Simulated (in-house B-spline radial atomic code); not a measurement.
**Pb²⁺: highest level by several methods**

Aim: see how far minus the highest orbital energy of Pb²⁺ stands from its tabulated ionisation energy, method by method.

The numbers are computed with in-house B-spline radial atomic code version 1 (Dirac-Coulomb, several functionals; spherical all-electron atom at the radial basis limit), except any that are marked as measured or tabulated.

**The experiment to reproduce.**

NIST Atomic Spectra Database reports: ionisation energy of Pb²⁺ 31.9373 eV.

How close the calculation comes is told below.

### Step 1. The system

- element: lead (Z = 82)
- charge: +2
- electrons: 80
- configuration: [Xe] 4f14 5d10 6s2
- nucleus: Fermi, rms radius 5.501 fm

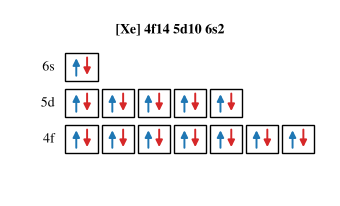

Occupation of the outer shells (arrows by Hund's rule).

### Step 2. PBE

The run's settings:

```ini
Z = 82
electrons = 80.0
configuration = [Xe] 4f14 5d10 6s2
hamiltonian = dirac
method = pbe,pbe
spin_polarised = False
nucleus = fermi
rms_radius = 5.5012
mass_number = 208
atomic_mass = 207.976652005
speed_of_light = 137.035999084
```

Main fields of the result record, rounded:

```text
{
  "status": "converged",
  "scf [iteration, energy, orbital gradient]": [
    [1, -20920.8904072, 0.885],
    [2, -20921.2834575, 0.181],
    [3, -20921.8759626, 0.0274],
    [4, -20921.8927803, 0.0103],
    [5, -20921.8928746, 0.00528],
    [6, -20921.8932956, 0.00254],
    [7, -20921.893436, 0.000167],
    [8, -20921.8934369, 8.24e-06],
    [9, -20921.8934369, 8.33e-07],
    [10, -20921.8934369, 3.32e-08]
  ],
  "energy [hartree]": {"total": -20921.8934369, "kinetic": 24327.9441853, "nuclear": -52883.0391128, "coulomb": 8022.90605953, "xc": -389.704568892},
  "breit [hartree]": {"gaunt": 27.72512, "retardation": -2.94129, "frequency_dependence": -0.5563848},
  "qed [hartree]": {"self_energy": 21.00071, "uehling": -4.459363, "wichmann_kroll": 0.2051541},
  "recoil [hartree]": 0.03289254,
  "total_with_corrections [hartree]": -20880.886592,
  "orbitals [hartree, bohr; first row names the columns]": [
    ["name", "occ", "eps", "<r>", "<r^2>", "<1/r>", "r_max", "density_at_nucleus", "small_component", "breit_shift", "self_energy", "hyperfine_A/g_I (MHz)"],
    ["1s1/2", 2.0, -3231.5249, 0.016057, 0.00035756, 101.25, 0.0098452, 1015900.0, 0.097786, 12.628, 8.2001, 256270000.0],
    ["2s1/2", 2.0, -578.04324, 0.066922, 0.0053666, 25.042, 0.057386, 156540.0, 0.022558, 1.6832, 1.2689, 36899000.0],
    ["2p1/2", 2.0, -555.38655, 0.054877, 0.0037748, 25.008, 0.041982, 12574.0, 0.022669, 2.6528, 0.1235, 11961000.0],
    ["2p3/2", 4.0, -474.9322, 0.063795, 0.0049565, 19.965, 0.049696, "-", 0.019938, 1.7584, 0.16195, 1087900.0],
    ["3s1/2", 2.0, -139.2143, 0.17399, 0.034773, 9.1845, 0.16147, 36192.0, 0.00759, 0.39054, 0.29812, 8442600.0],
    ["3p1/2", 2.0, -128.93108, 0.16442, 0.031585, 9.099, 0.15039, 3264.0, 0.0075406, 0.58351, 0.039254, 2762800.0],
    ["3p3/2", 4.0, -110.98085, 0.1807, 0.037921, 7.7804, 0.16596, "-", 0.0067467, 0.39125, 0.043715, 250790.0],
    ["3d3/2", 4.0, -93.984525, 0.15697, 0.028922, 7.6802, 0.12888, "-", 0.0066349, 0.33723, -0.0011882, 131380.0],
    ["3d5/2", 6.0, -90.164142, 0.1619, 0.030638, 7.3866, 0.13312, "-", 0.0064231, 0.26541, 0.0079006, 50596.0],
    ["4s1/2", 2.0, -31.992625, 0.38417, 0.16675, 3.9007, 0.36287, 9358.8, 0.0026143, 0.10375, 0.076744, 2177600.0],
    ["4p1/2", 2.0, -27.5307, 0.38532, 0.16909, 3.792, 0.36034, 833.92, 0.0025191, 0.14601, 0.0096817, 688360.0],
    ["4p3/2", 4.0, -23.136985, 0.41981, 0.20033, 3.3361, 0.39194, "-", 0.0022132, 0.094759, 0.01056, 61313.0],
    ["4d3/2", 4.0, -15.846282, 0.42455, 0.20825, 3.1391, 0.3832, "-", 0.0020111, 0.072106, -8.9443e-05, 28728.0],
    ["4d5/2", 6.0, -15.026094, 0.43563, 0.21904, 3.0362, 0.39277, "-", 0.0019325, 0.05567, 0.0018403, 10960.0],
    ["5s1/2", 2.0, -5.8950716, 0.85463, 0.81868, 1.6188, 0.79018, 1997.7, 0.00070178, 0.022755, 0.016364, 464540.0],
    ["5p1/2", 2.0, -4.3718738, 0.91299, 0.94004, 1.4961, 0.8284, 159.99, 0.00061459, 0.028027, 0.0018428, 131370.0],
    ["5p3/2", 4.0, -3.5512818, 1.0046, 1.1389, 1.328, 0.90549, "-", 0.00051767, 0.017342, 0.0019321, 11251.0],
    ["4f5/2", 6.0, -5.5894848, 0.45079, 0.24343, 2.6958, 0.34768, "-", 0.001571, 0.032617, -0.00035972, 4859.5],
    ["4f7/2", 8.0, -5.4045842, 0.45711, 0.25026, 2.6563, 0.35214, "-", 0.0015388, 0.025683, 0.00028481, 2592.1],
    ["5d3/2", 4.0, -1.44836, 1.2668, 1.8596, 1.038, 1.054, "-", 0.00032826, 0.0084242, -8.2989e-06, 3450.8],
    ["5d5/2", 6.0, -1.3523246, 1.3122, 1.9975, 0.99866, 1.0862, "-", 0.00030706, 0.0062619, 0.00021674, 1280.5],
    ["6s1/2", 2.0, -1.0076262, 2.1779, 5.3252, 0.5894, 1.9203, 268.93, 0.00011457, 0.0030825, 0.0022025, 62529.0]
  ],
  "sum_r [bohr^k]": {"-1": 644.9745, "1": 42.27148, "2": 45.85217},
  "density_at_nucleus [bohr^-3]": 2474199.0
}
```

Run time: 1.7 s. Hardware: 1 thread, shared host.

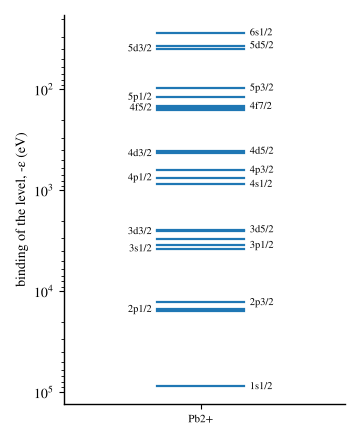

Orbital energies of this run on a logarithmic scale.

### Step 3. B3LYP

Changes to the settings of step 2:

```diff
@@ -4,3 +4,3 @@
 hamiltonian = dirac
-method = pbe,pbe
+method = b3lyp
 spin_polarised = False
```

Result record:

```text
{
  "status": "converged",
  "scf [iteration, energy, orbital gradient]": [
    [1, -20920.655819, 0.893],
    [2, -20921.1325533, 0.168],
    [3, -20921.6425929, 0.019],
    [4, -20921.649988, 0.00959],
    [5, -20921.6502068, 0.00236],
    [6, -20921.6502507, 0.00164],
    [7, -20921.6502957, 0.00013],
    [8, -20921.6502962, 2.69e-06],
    [9, -20921.6502962, 2.87e-07]
  ],
  "energy [hartree]": {"total": -20921.6502962, "kinetic": 24324.3925349, "nuclear": -52879.7378351, "coulomb": 8023.15919684, "exact_exchange": -76.1508847126, "xc": -313.31330818},
  "breit [hartree]": {"gaunt": 27.72049, "retardation": -2.940719, "frequency_dependence": -0.5577685},
  "qed [hartree]": {"self_energy": 20.99309, "uehling": -4.457372, "wichmann_kroll": 0.2050872},
  "recoil [hartree]": 0.03290047,
  "total_with_corrections [hartree]": -20880.6545865,
  "orbitals [hartree, bohr; first row names the columns]": [
    ["name", "occ", "eps", "<r>"],
    ["1s1/2", 2.0, -3236.5501, 0.016057],
    ["2s1/2", 2.0, -580.16274, 0.066915],
    ["2p1/2", 2.0, -557.19685, 0.05489],
    ["2p3/2", 4.0, -476.70473, 0.0638],
    ["3s1/2", 2.0, -140.25453, 0.17394],
    ["3p1/2", 2.0, -129.8499, 0.16442],
    ["3p3/2", 4.0, -111.84549, 0.18067],
    ["3d3/2", 4.0, -94.695464, 0.15699],
    ["3d5/2", 6.0, -90.870032, 0.16191],
    ["4s1/2", 2.0, -32.515345, 0.38416],
    ["4p1/2", 2.0, -27.996207, 0.38538],
    ["4p3/2", 4.0, -23.575152, 0.4196],
    ["4d3/2", 4.0, -16.191902, 0.42439],
    ["4d5/2", 6.0, -15.364702, 0.43544],
    ["5s1/2", 2.0, -6.0815307, 0.85612],
    ["5p1/2", 2.0, -4.5208224, 0.91485],
    ["5p3/2", 4.0, -3.6915419, 1.0057],
    ["4f5/2", 6.0, -5.7922342, 0.45043],
    ["4f7/2", 8.0, -5.6058246, 0.45671],
    ["5d3/2", 4.0, -1.5167888, 1.2647],
    ["5d5/2", 6.0, -1.4195073, 1.3106],
    ["6s1/2", 2.0, -1.0420272, 2.1905]
  ],
  "sum_r [bohr^k]": {"-1": 644.9342, "1": 42.28202, "2": 45.92967}
}
```

Run time: 2.1 s. Hardware: 1 thread, shared host.

### Step 4. relativistic LDA

Changes to the settings of step 3:

```diff
@@ -4,3 +4,3 @@
 hamiltonian = dirac
-method = b3lyp
+method = lda_x_rel,vwn
 spin_polarised = False
```

Result record:

```text
{
  "status": "converged",
  "scf [iteration, energy, orbital gradient]": [
    [1, -20864.8148563, 1.32],
    [2, -20865.516344, 0.203],
    [3, -20866.2645423, 0.0371],
    [4, -20866.2876868, 0.0188],
    [5, -20866.2878101, 0.00637],
    [6, -20866.2882572, 0.0044],
    [7, -20866.2886628, 0.000232],
    [8, -20866.2886645, 4.25e-05],
    [9, -20866.2886646, 2.68e-07]
  ],
  "energy [hartree]": {"total": -20866.2886646, "kinetic": 24161.3911825, "nuclear": -52704.4154727, "coulomb": 8010.13056586, "xc": -333.394940237},
  "qed [hartree]": {"self_energy": 20.77725, "uehling": -4.404707, "wichmann_kroll": 0.2028819},
  "recoil [hartree]": 0.03285161,
  "orbitals [hartree, bohr; first row names the columns]": [
    ["name", "occ", "eps", "<r>"],
    ["1s1/2", 2.0, -3207.8813, 0.016134],
    ["2s1/2", 2.0, -574.49557, 0.067205],
    ["2p1/2", 2.0, -552.37732, 0.055102],
    ["2p3/2", 4.0, -473.04954, 0.063971],
    ["3s1/2", 2.0, -138.44724, 0.17463],
    ["3p1/2", 2.0, -128.33983, 0.16495],
    ["3p3/2", 4.0, -110.62134, 0.18114],
    ["3d3/2", 4.0, -93.824976, 0.15722],
    ["3d5/2", 6.0, -90.030562, 0.16214],
    ["4s1/2", 2.0, -31.792563, 0.38544],
    ["4p1/2", 2.0, -27.395369, 0.38634],
    ["4p3/2", 4.0, -23.046448, 0.42091],
    ["4d3/2", 4.0, -15.828627, 0.42519],
    ["4d5/2", 6.0, -15.012282, 0.4363],
    ["5s1/2", 2.0, -5.8834256, 0.85568],
    ["5p1/2", 2.0, -4.3722799, 0.91346],
    ["5p3/2", 4.0, -3.5510875, 1.0055],
    ["4f5/2", 6.0, -5.6239231, 0.45077],
    ["4f7/2", 8.0, -5.4390633, 0.45708],
    ["5d3/2", 4.0, -1.4588495, 1.2681],
    ["5d5/2", 6.0, -1.3624199, 1.3141],
    ["6s1/2", 2.0, -1.0204604, 2.175]
  ],
  "sum_r [bohr^k]": {"-1": 642.7953, "1": 42.31273, "2": 45.9035}
}
```

It took 1.6 s on 1 thread, shared host.

### Step 5. The ladder

| method | rung | total energy (hartree) | −ε highest (eV) | −ε less tabulated (eV) |
| --- | --- | --- | --- | --- |
| relativistic LDA | LDA | -20866.2887 | 27.768 (6s1/2) | -4.169 |
| PBE | GGA | -20921.8934 | 27.419 (6s1/2) | -4.518 |
| B3LYP | global hybrid | -20921.6503 | 28.355 (6s1/2) | -3.582 |

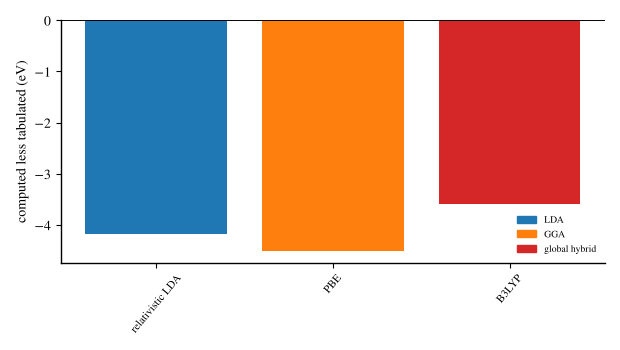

Error of each method against the tabulated value; one colour a rung.

The tabulated ionisation energy is 31.9373 ± 0.0006 eV (measured; NIST Atomic Spectra Database). B3LYP comes nearest (-3.582 eV) and PBE is farthest (-4.518 eV, 14 %). Mean absolute error by rung: LDA 4.17 eV, GGA 4.52 eV, global hybrid 3.58 eV. Every semilocal functional puts the level too high: its potential dies off too fast far from the nucleus, because each electron partly repels itself. A difference of total energies usually does far better than −ε.

Cost against accuracy (CPU time on one thread of a shared host; * marks runs that also wrote radial tables):

| method | CPU time | miss (eV) |
| --- | --- | --- |
| relativistic LDA | 1.6 s | -4.169 |
| PBE | 1.7 s | -4.518 |
| B3LYP | 2.1 s | -3.582 |
